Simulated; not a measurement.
# V_N-Pt_Ga (0) in a 54-atom cell of GaN (F-43m), part 2 of 2

Wanted: the geometry of V_N-Pt_Ga at charge 0 in GaN (F-43m), and the states that it brings. We take a cell of 54 host atoms with 1 site emptied and Pt put on another atom's site.

Plane-wave PAW DFT, r2SCAN; relaxation and single points of a defect supercell.

So far: Starting point; Relaxation, r2SCAN.

**2. Relaxation, r2SCAN (continued)**

Level of this step: plane-wave PAW DFT, r2SCAN; relaxation of all atoms of a defect supercell; PAW set soft_1.

The steps of the relaxation:

```tsv
step	energy less that of the first step (eV)	largest force component (eV/Å)
1	0.0000	3.1261
2	-1.4928	1.6049
3	-2.2316	1.1696
4	-2.5693	0.6348
5	-2.7283	0.1484
6	-2.7335	0.0415
7	-2.7341	0.0160
```

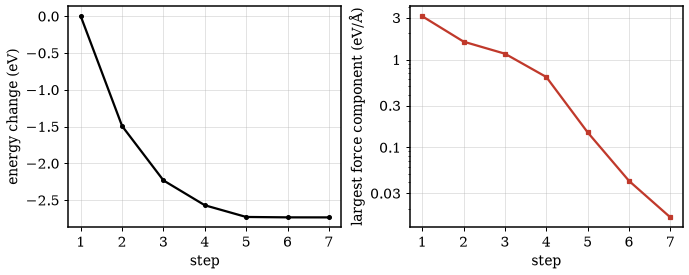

Energy and largest force along the relaxation.

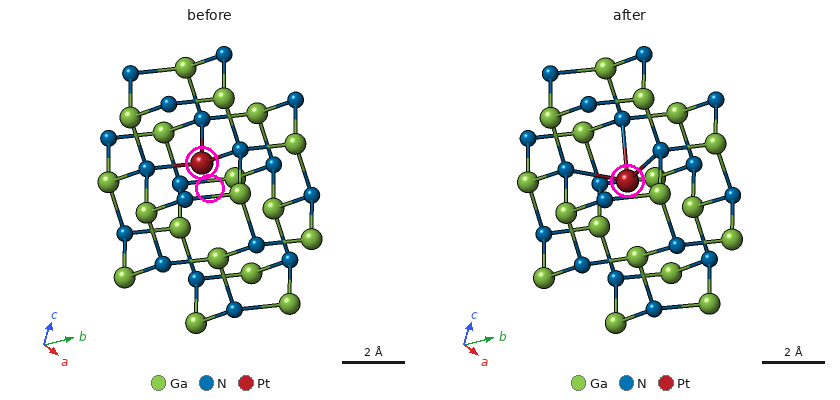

Before and after: the atoms that start within 5 Å of the centre. Pt28, which moves most, is ringed if it is among them. A ring with no atom in it marks the empty centre.

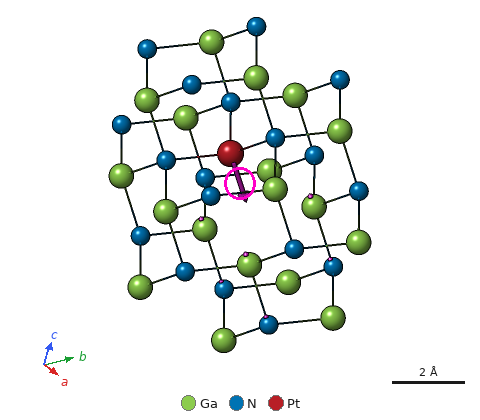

Displacements in the relaxation from the typed sites near the centre, exaggerated, the mean shift taken out; the longest in the cell stands for 0.66 Å. A ring marks the centre wherever it is empty.

The atoms that moved most (Å, from the sites as typed, ahead of the random displacement, the mean shift of all atoms taken out):

```tsv
atom	dx	dy	dz	length
Pt28	-0.383	-0.382	0.386	0.664
Ga32	0.044	0.044	-0.045	0.077
Ga44	0.043	0.044	-0.045	0.076
Ga27	0.037	0.037	-0.039	0.065
N31	0.030	0.034	-0.035	0.057
N43	0.033	0.030	-0.035	0.056
N26	0.027	0.027	-0.029	0.048
Ga48	0.019	0.019	-0.022	0.035
```

The largest force component ends at 0.0160 eV/Å, within the tolerance of 0.02 eV/Å. The energy fell by 2.73 eV, counted from the randomly displaced start.

The atoms nearest to the centre after the run:

```tsv
atom	distance (Å)
Pt28	0.311
Ga44	2.399
Ga32	2.404
Ga27	2.406
N29	2.456
N24	2.463
N12	2.468
Ga23	3.322
Ga11	3.326
Ga40	3.326
Ga46	3.329
Ga34	3.333
Ga17	3.334
N22	3.337
N10	3.341
N39	3.343
```

**3. Single point on the relaxed structure**

This run also reports how far each state near the gap is spread, and the spin density at the nuclei.

The input, q0_M2.point/input.yaml:

```yaml
crystal:
  checkpoint: "../q0_M2.relax.run"
  host: checkpoint
basis:
  ecutwfc: 500
  xc_grid: 2
hamiltonian:
  xc: r2scan
  pseudopotentials: { kind: paw, paw: { folder: soft_1 } }
kpoints:
  mp_grid: { grid: [2, 2, 2], shift: [0.5, 0.5, 0.5] }
magnetization:
  spin_polarized: true
  initial_magnetization: 2
  spin_locking: { lock_magnetization: hard }
scf:
  occupations: { method: fixed }
  max_iter: 80
output:
  forces: true
  eigenvalues: true
  charged_corrections:
    epsilon: 6.0
    static_epsilon: 10.56
    defect_position: [0.375, 0.375, 0.541667]
  eigenstates: { localisation: true }
  populations: true
  efg: {}
  band_densities: [{ bands: [v1, v1] }, { bands: [c1, c1] }]
  write_density: true
  write_potential: true
  volumetric_format: npy
checkpoint:
  read: "../q0_M2.relax.run"
  write: "../q0_M2.point.run"
  compress: false
  write_wavefunctions: false
  write_every: 100000
```

Run with:

```sh
$ dft run input.yaml --threads 4 --pin off --max-ram 15073MiB --backend cpu --events-out ev --progress --plain --runs-dir out
```

Numbers of over 12 decimals in the logs are rounded to 6 here.

What it wrote:

```text
[...]
crystal.checkpoint: the structure is that of <dir>, a `relax` run, at its step 7: its result, under r2scan at a charge of 0 e; 53 atoms read, 0 with a starting moment; crystal.structure_sha256 for this input is
Pt: output.efg is read without spin–orbit coupling, which moves field gradients at and beside such atoms by some per cent and up to a factor of two; PAW files take it under magnetization.noncollinear and magnetization.spin_orbit
[...]
Crystal: 53 atoms, lattice volume = 614.353 Å³
Basis set: ecut = 500 eV, 15593 PW (Γ), exchange–correlation on 144×144×144 points (8 copies of the dense FFT grid, shifted against one another)
Bands: 297, of which v1, the nominal top of the filled ones, is band 243 counted from 1 (242 counted from 0)
Symmetry: 1 space group operations
[...]
k-points: 4 of 8 (time reversal used)
[...]
Stability of the state it starts from, as read at its close in the collinear treatment: not read, because the mixer in use, unlike msr1, does not test its closes by its own steps (another_mixer); its run was given moments
Starting moments: Σ|m| = 2 μB on 53 of 53 sites; this step starts from the density that it was given
[...]
SCF iter   1: F=—  HF=-121119.601575 eV  |F-HF|=—  |Δ(HF+E_count)|=         —  Δρ=5.04e-7 (↑5.04e-7 ↓5.00e-7)  dr2=4.81e-9  dr2_τ=3.88e-11  dr2_m=3.97e-11  M=2.000 μB ∫|m|=2.233 μB  β_m=1.20  ethr=3.13e-12  ⟨swp⟩=3.5  Hψ=5876  notcnv=0
[...]
SCF iter   2: F=-121119.601575 eV  HF=-121119.601575 eV  |F-HF|=4.54e-9  |Δ(HF+E_count)|=   4.25e-9  Δρ=3.79e-7 (↑3.78e-7 ↓3.79e-7)  dr2=2.83e-9  dr2_τ=1.83e-11  dr2_m=1.05e-11  M=2.000 μB ∫|m|=2.233 μB  ethr=1.00e-12  ⟨swp⟩=5.0  Hψ=10184  notcnv=0
SCF 1 converged in 2 iterations: F = -121119.601575 eV  dr2 = 2.83e-9
[...]
this state was not tested for a lower state beside it, because the mixer in use, unlike msr1, does not test its closes by its own steps (another_mixer; see scf.mixing.algorithm and scf.lower_state_search)
SCF converged after 2 iterations
Magnetization: 2.0000 μB (244.0000 up, 242.0000 down)
Absolute magnetization: 2.2356 μB (∫|ρ↑−ρ↓|, with the PAW one-centre terms)
[...]
Per-site moments (μB) at R_I (Å): [(5.014298872883948e-5, 0.803122), (0.00115724, 0.800499), (0.00165049, 0.800499), [... 50 left out ...]
Free energy (F): -121119.601575 eV
[...]
Internal energy: -121119.601575 eV  (E = F + TS)
E sigma→0 (E₀):  -121119.601575 eV
Fermi energy:    9.927124 (↑ 9.830004, ↓ 9.927124) eV
[...]
--- Forces (eV/Å), atoms counted from 1 ---
  atom   1  Ga    -0.00218505    -0.00267131     0.00033458
  atom   2  N      0.00283720     0.00325775     0.00160473
  [... 8 atoms left out ...]
  atom  11  Ga     0.00754138     0.00650859    -0.00048326
  atom  12  N     -0.01099739     0.00531905     0.00765646
  [... 10 atoms left out ...]
  atom  23  Ga     0.00613368     0.00682574    -0.00062857
  atom  24  N      0.00242489    -0.01105015     0.00843889
  [... 2 atoms left out ...]
  atom  27  Ga     0.00178177     0.00390235    -0.01104688
  atom  28  Pt    -0.00596838    -0.00691818    -0.01595986
  atom  29  N      0.01055115     0.01007594     0.01401782
  [... 2 atoms left out ...]
  atom  32  Ga     0.00336846     0.00625870    -0.00365211
  [... 7 atoms left out ...]
  atom  40  Ga     0.00354800    -0.00087715    -0.00416888
  [... 3 atoms left out ...]
  atom  44  Ga     0.00896145     0.00297903    -0.00390647
  [... 9 atoms left out ...]
  max |Σ_I F_I| component: 2.41e-3 eV/Å
--- PAW observables at the nuclei: V_zz in 10²¹ V/m², potentials from the cell's mean, atoms counted from 1 ---
  [... 20 lines on atoms farther from the defect left out ...]
  atom  11  Ga V_zz =    -1.497247   η = 0.6274   by run symmetry: allowed
            electrostatic potential = -4135.483004 V   contact ρ = 191345.406702 e/Å³   contact ρ_s (e/Å³): all electrons -0.244027, valence -0.242058
  atom  12  N  V_zz =    +3.506959   η = 0.0873   by run symmetry: allowed
[...]
atom  23  Ga V_zz =    -1.500033   η = 0.6265   by run symmetry: allowed
[...]
atom  24  N  V_zz =    +3.500970   η = 0.0873   by run symmetry: allowed
[...]
atom  27  Ga V_zz =    +6.802380   η = 0.1541   by run symmetry: allowed
[...]
atom  28  Pt V_zz =   -21.764373   η = 0.2455   by run symmetry: allowed
[...]
atom  29  N  V_zz =    +3.803110   η = 0.0544   by run symmetry: allowed
[...]
atom  32  Ga V_zz =    +6.072714   η = 0.1943   by run symmetry: allowed
[...]
atom  40  Ga V_zz =    -1.508400   η = 0.5527   by run symmetry: allowed
[...]
atom  44  Ga V_zz =    +6.097710   η = 0.1932   by run symmetry: allowed
[...]
--- Band table (eV; the first three rows and the last of 8) ---
[...]
[... further k-points left out ...]
--- Löwdin populations: 53 sites ---
  site symbol       q [e]    m [muB]
     0     Ga     12.1619    -0.0000
     1      N      5.8066     0.0018
  [... 8 atoms left out ...]
    10     Ga     12.1782    -0.0075
    11      N      5.7590     0.3116
  [... 10 atoms left out ...]
    22     Ga     12.1782    -0.0075
    23      N      5.7591     0.3113
  [... 2 atoms left out ...]
    26     Ga     12.4102     0.0585
    27     Pt     17.2994     0.4803
    28      N      5.7520     0.3231
  [... 2 atoms left out ...]
    31     Ga     12.4173     0.0453
  [... 7 atoms left out ...]
    39     Ga     12.1783    -0.0081
  [... 3 atoms left out ...]
    43     Ga     12.4170     0.0455
  [... 9 atoms left out ...]
  spilling = 0.001799 (of n_electrons = 486.000000)
--- Band densities, each state counted as filled ---
  window                                       electrons  max residual (eV)  cut levels
  bands: [v1, v1]                    1.000000 + 1.000000             2.9e-5           0
  bands: [c1, c1]                    1.000000 + 1.000000             2.3e-5           0
```

Wall time 2.1 min (4 threads of Arm Neoverse V2, shared host); peak memory 4.8 GiB.

From eigenstates.tsv, first k-point; energies on the run's zero. The participation number counts the atoms that a state is spread over, of 53; bands count from 0.

```tsv
spin	band	energy (eV)	occupation	participation	largest share on	share
down	236	8.918	1.00	15.2	Pt28	0.20
down	237	9.069	1.00	28.9	N29	0.09
down	238	9.070	1.00	21.9	Pt28	0.13
down	239	9.413	1.00	31.4	Pt28	0.09
down	240	9.463	1.00	30.9	N29	0.07
down	241	9.575	1.00	12.6	Pt28	0.24
down	242	10.352	0.00	6.8	Pt28	0.29
down	243	10.469	0.00	7.7	Pt28	0.25
down	244	12.654	0.00	51.5	Pt28	0.03
down	245	13.782	0.00	22.6	Pt28	0.11
down	246	14.118	0.00	24.9	Pt28	0.09
up	238	8.977	1.00	28.7	N29	0.08
up	239	9.182	1.00	14.2	Pt28	0.22
up	240	9.400	1.00	32.3	N29	0.05
up	241	9.424	1.00	32.6	N29	0.06
up	242	9.579	1.00	8.7	Pt28	0.26
up	243	9.686	1.00	8.7	Pt28	0.23
up	244	12.599	0.00	51.2	Ga27	0.03
up	245	13.608	0.00	19.3	Ga27	0.13
up	246	13.959	0.00	17.1	Pt28	0.13
up	247	14.056	0.00	27.0	Pt28	0.09
up	248	14.348	0.00	49.3	Ga5	0.03
```

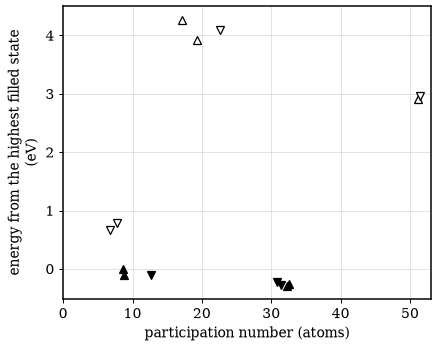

States next to the filling edge at the first k-point: energy against spread. Filled marks are occupied, open marks empty; triangles up and down are the spins.

Under r2SCAN at the first k-point of a 2×2×2 shifted mesh, the highest filled state is spin up, spread over 9 of 53 atoms, and the lowest empty one, 0.67 eV above it, is spin down, spread over 7 of 53 atoms.

Valence electrons by atom (Löwdin), nearest atoms first, with the excess over far atoms of the same element, which can also hold differences between inequivalent host sites (the log counts sites from 0):

```tsv
atom	distance from the centre (Å)	electrons	excess
Pt28	0.31	17.299	-
Ga44	2.40	12.417	0.252
Ga32	2.40	12.417	0.252
Ga27	2.41	12.410	0.245
N29	2.46	5.752	-0.054
N24	2.46	5.759	-0.047
N12	2.47	5.759	-0.047
Ga23	3.32	12.178	0.013
```

The largest moments in the atoms' spheres: Pt28 0.40, N29 0.22, N12 0.22, N24 0.22, N22 0.04, N10 0.04 μB.

Isotropic hyperfine couplings from the contact spin densities (Fermi contact term with core polarisation, no dipolar part), the largest:

```tsv
atom	isotope	distance from the centre (Å)	contact spin density (e/Å³)	A (MHz)
Pt28	195Pt	0.31	3.85	278.5
Ga19	69Ga	3.99	-0.314	-25.1
Ga7	69Ga	4.00	-0.314	-25.0
Ga46	69Ga	3.33	-0.257	-20.5
Ga34	69Ga	3.33	-0.257	-20.5
N29	14N	2.46	0.846	20.3
Ga17	69Ga	3.33	-0.244	-19.5
Ga40	69Ga	3.33	-0.244	-19.5
Ga11	69Ga	3.33	-0.244	-19.5
Ga23	69Ga	3.32	-0.244	-19.4
```

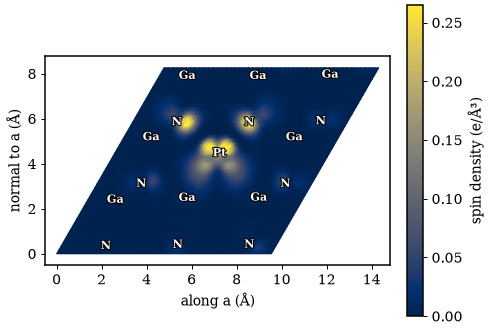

Spin density in the ac plane at fractional y = 0.375, through the centre, with atoms of Ga and N and Pt within 0.45 Å of it.

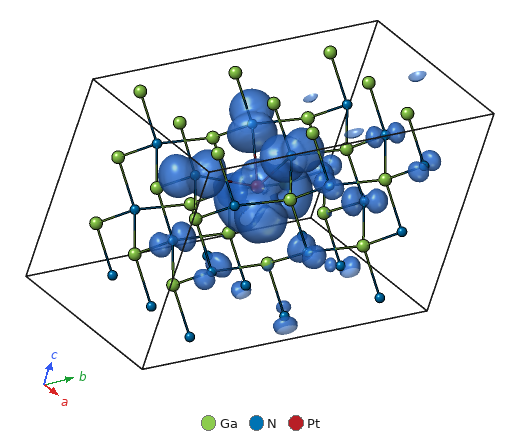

Surface of spin density = 0.02 e/Å³, which holds about 70 % of the integral of its size.

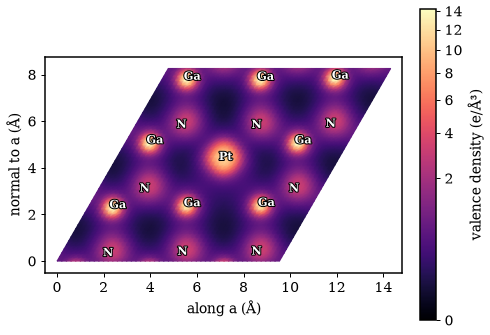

Valence density in the ac plane at fractional y = 0.375, through the centre, with atoms of Ga and N and Pt within 0.45 Å of it. It is the smooth field of the valence electrons, not physical close to the nuclei. The colour scale is stretched toward low values.

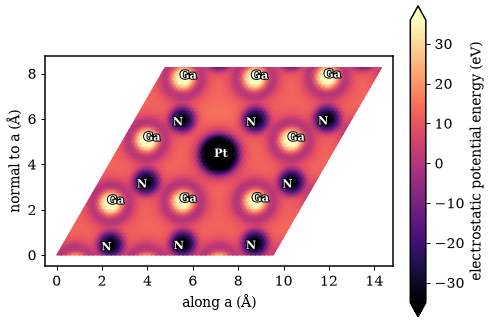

Electrostatic potential energy in the ac plane at fractional y = 0.375, through the centre, with atoms of Ga and N and Pt within 0.45 Å of it. With pseudopotentials it is smooth inside the atoms' cores, unlike the true potential.

From the caveats of place-levels on the r2SCAN run of this state at a 2×2×2 shifted mesh, each cut to its opening words:

- charge 0 (2 μB): its displacements don't fall off away from the defect: farther atoms stand 0.014 Å off the host's places
- charge 0 (2 μB): flagged: stability check not made

**4. Results**

| Quantity | Value |
| --- | --- |
| charge | 0 |
| total moment | 2.00 μB, locked in the input |
| energy gained in the first finished relaxation of this state as set up | 2.73 eV, from the randomly displaced start |
| largest displacement from the ideal sites | 0.66 Å |
| atoms nearest to the centre | Pt 0.31, Ga 2.40, Ga 2.40, Ga 2.41, N 2.46, N 2.46, N 2.47 Å |
| highest filled state at the first k-point | spin up, spread over 9 of 53 atoms |
| lowest empty state at the first k-point | 0.67 eV above it, spin down, spread over 7 of 53 atoms |
| largest moment in an atom's sphere | 0.40 μB on Pt28 |
| largest contact hyperfine coupling | 278 MHz (195Pt, Pt28) |

At charge 0 the cell relaxes by 2.73 eV from its start (a figure that depends in part on that start) in its first finished relaxation; after the last one (r2SCAN) atoms stand up to 0.66 Å from the ideal sites; at the first k-point the highest filled state is spread over 9 of 53 atoms and the lowest empty one lies 0.67 eV above it. place-levels (r2SCAN) holds charge 0 at 2 μB (lowest) and 0 μB (0.23 eV over the lowest), and puts (+1/0) at 0.19 eV and (0/−1) at 0.81 eV above the valence top, with a gap of 2.17 eV. The energy fell by 2.734 eV from the randomly displaced start; against the sites as typed, Pt28 ends farthest off, by 0.66 Å, once the mean shift is taken out. Keep in mind: r2SCAN makes the gap too small and tends to spread out bound carriers; spin–orbit coupling, which can matter with heavy atoms, is left out.

[Logs are printed without paths, hosts, clocks, repeated set-up lines and the standing remarks that a program may print on its own settings, such as how far it seeks lower states.]

[Hosts, paths, dates, database ids (printed as entryN), source tags and the programs' standing remarks are cut or masked in the printed files.]

[A defect's name tells the site on which it was built; relaxed atoms can leave that site.]

[For some hosts the program warned that the k-mesh of the response run may be too coarse for force constants and the static dielectric constant; such warnings are not shown here.]
